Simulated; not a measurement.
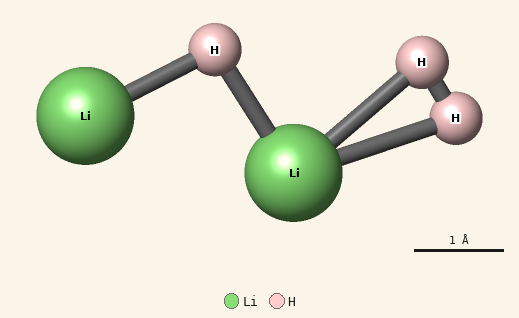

*The structure (ball-and-stick view, seen at a tilt). Sticks mark near contacts.*

Bond lengths as drawn: H–H 0.76 Å and H–Li 1.69 to 2.05 Å.

Single-point calculation, with input and output: Li₂H₃ (charge −1)

- system: Li₂H₃, charge −1
- method: RKS PBE-D4/def2-TZVPD

The geometry comes from this level: PBE0-D4/def2-TZVP.

The input:
```yaml
crystal:
  periodic: [false, false, false]
  atoms:
    - {symbol: Li, position_ang: [-1.894421, -0.604612, -1.517684]}
    - {symbol: Li, position_ang: [-0.396088, -0.371778, 0.557242]}
    - {symbol: H, position_ang: [1.362648, 0.305259, 1.367289]}
    - {symbol: H, position_ang: [1.355987, 0.545276, 0.649903]}
    - {symbol: H, position_ang: [-0.428126, 0.125854, -1.056750]}
basis:
  gaussian: {orbitals: def2-TZVPD, initial_orbitals: start.molden}
total_charge: -1
hamiltonian: {xc: pbe, dispersion: d4}
scf: {omitted_lower_state_checks: [starts]}
output: {orbitals: {seedname: orbitals}}
```

Launch command:
```bash
dft run in.yaml --threads 4 --pin off --events-out ev --progress --plain --max-ram 3916MiB
```

What the program printed:
```
Functional definition: PBE
  name "PBE"
  cite "Perdew, Burke & Ernzerhof, Phys. Rev. Lett. 77, 3865 (1996) doi:10.1103/PhysRevLett.77.3865"
  parent pbe
  parameter kappa = 0.804
  parameter beta = 0.06672455060314922
  exchange = pbe_x(kappa = kappa, mu = beta*pi^2/3)
  correlation = pbe_c(beta = beta)
these checks for a lower state are left out or cut short: starts
483 factors; their error is unknown
mean field evaluation 1: about -455.1359 eV, gradient 4.1e0 eV
mean field evaluation 2: about -455.1620 eV, gradient 4.7e-2 eV
mean field evaluation 4: about -455.1566 eV, gradient 2.7e-4 eV
mean field -455.15663417 eV, -16.7266977896 hartree, gradient 1.6e-5 eV, S^2 0.000000; 0 other end points of the search recorded, 0 dependent functions left out
reference -455.15667570 eV, -16.7266993157 hartree; 5, 5 occupied and 56, 56 virtual orbitals, 483 factors
Total energy: -455.29929459 eV, -16.7319404631 hartree
Checks for a lower state left out: starts
```

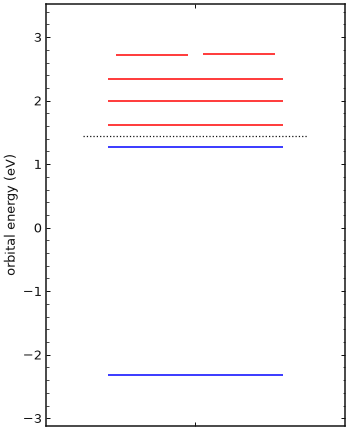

*Orbital energies near the frontier; the dotted line parts filled from empty levels, and levels within 0.02 eV of each other stand side by side.*

Highest filled 1.27 eV, lowest empty 1.62 eV, 0.35 eV apart.

Key numbers:

| quantity | value |
| --- | --- |
| outcome | converged |
| total energy | −455.2993 eV |
| mean-field energy | −455.1567 eV |
| dispersion energy | −0.1426 eV |
| SCF solution under orbital rotations | stable |
| HOMO | 1.27 eV |
| LUMO | 1.62 eV |
| hardware | 4 threads of Arm Neoverse V1, 23 GiB of memory available, shared host |
| peak memory | 0.18 GiB |

The highest filled orbital lies above zero: either the extra electron isn't bound at this level, or the self-interaction error of the functional lifts the level.

Run time: the PBE-D4/def2-TZVPD single point behind this (5 atoms in its input) took 0.35 s on 4 threads of Arm Neoverse V1. The machine was shared, and the program was a development build.
